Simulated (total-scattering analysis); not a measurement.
# G(r) of liquid Ag

Liquid Ag at 1660 K, in a periodic box of 500 atoms; classical molecular dynamics, EAM universal-3 functions (Foiles, Baskes and Daw, Phys. Rev. B 33, 7983 (1986)). The density is 8.19 g/cm³. All curves are averages over 5.2 ps.

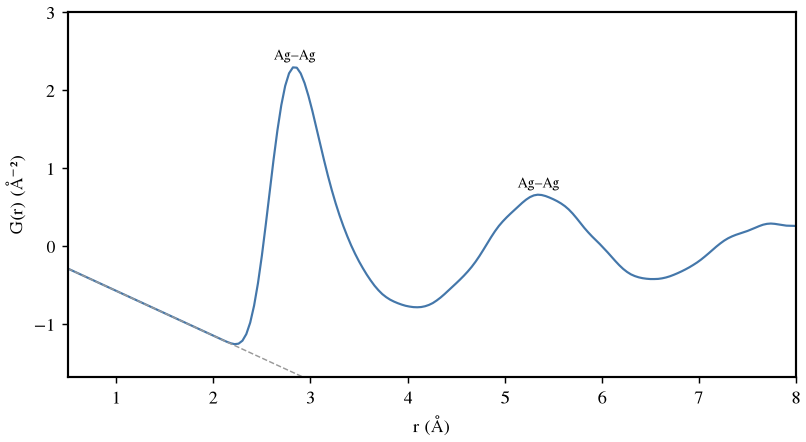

The first peak marks the nearest neighbours, whose g(r) is highest at 2.81 Å; up to the first minimum of g(r), at 4.04 Å, there are 12.1 of them. g(r) is still 0.7 there, so the count depends on where the shell is taken to end. Further peaks are lower, because the order fades with distance. At small r no two atoms meet, and G(r) follows −4πρ₀r (dashed) with ρ₀ = 0.0457 atoms per Å³. Measured curves are checked by that slope. The curve includes the broadening of a measurement up to Q = 25 Å⁻¹ with a Lorch window.

Values given without a source come from calculations.

Cost of the run (LAMMPS, dynamics of 29001 steps in all, Ag, 500 atoms): 13 s of wall time on 1 thread of Arm Neoverse V2, shared host.
